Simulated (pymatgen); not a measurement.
# X-ray and neutron powder patterns of V₃Ga

V₃Ga in the cubic space group Pm3̄n, with a = 4.764 Å (computed by DFT). Both patterns were computed from this one structure by kinematic theory, for Cu Kα₁ radiation (1.5406 Å) and neutrons of 2.41 Å (nuclear scattering alone). The axis Q = 4π sin θ/λ doesn’t depend on the wavelength, so lines of the same planes stand at the same place.

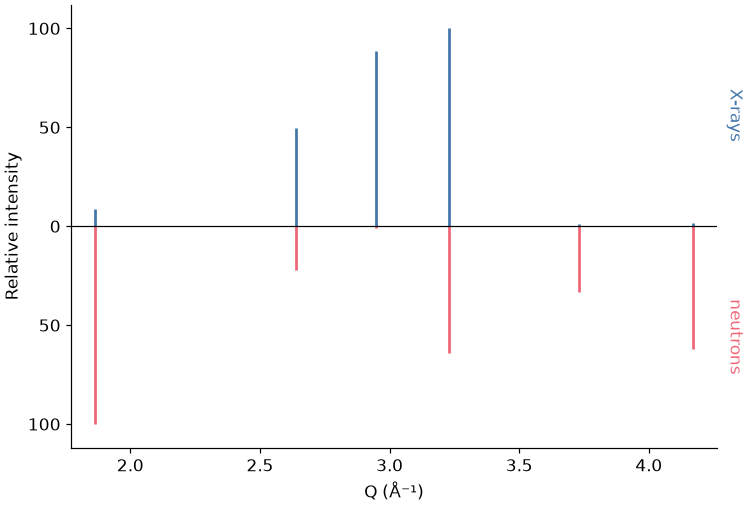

In the range that both cover, (211) (d = 1.945 Å) is the strongest line with X-rays and (110) (d = 3.369 Å) with neutrons. (110) goes from 9 % with X-rays to 100 % with neutrons. (210) goes from 88 % with X-rays to 1 % with neutrons. X-rays scatter from electrons, so Ga with 31 of them outweighs V with 23, and the atoms' scattering falls off towards high Q. Neutrons scatter from nuclei, without such a fall-off, and with scattering lengths that have nothing to do with the number of electrons: 7.3 fm for Ga and −0.4 fm for V. The negative sign of V means a phase opposite to that of the other nuclei. The X-ray pattern was computed with B factors of 1.1 to 1.2 Å², the neutron pattern with the atoms at rest. Both patterns are scaled to their strongest line in the range shown; lines under about 0.5 % are missing. The structure is taken as given: this run doesn't tell whether it is the form that the compound takes at room conditions.

Measured cost of the runs behind these results (pymatgen, V3Ga), all on 1 thread of Arm Neoverse V1, shared host:

| run | wall time |
| --- | --- |
| X-ray powder pattern | 1.6 s |
| neutron powder pattern | 1.4 s |
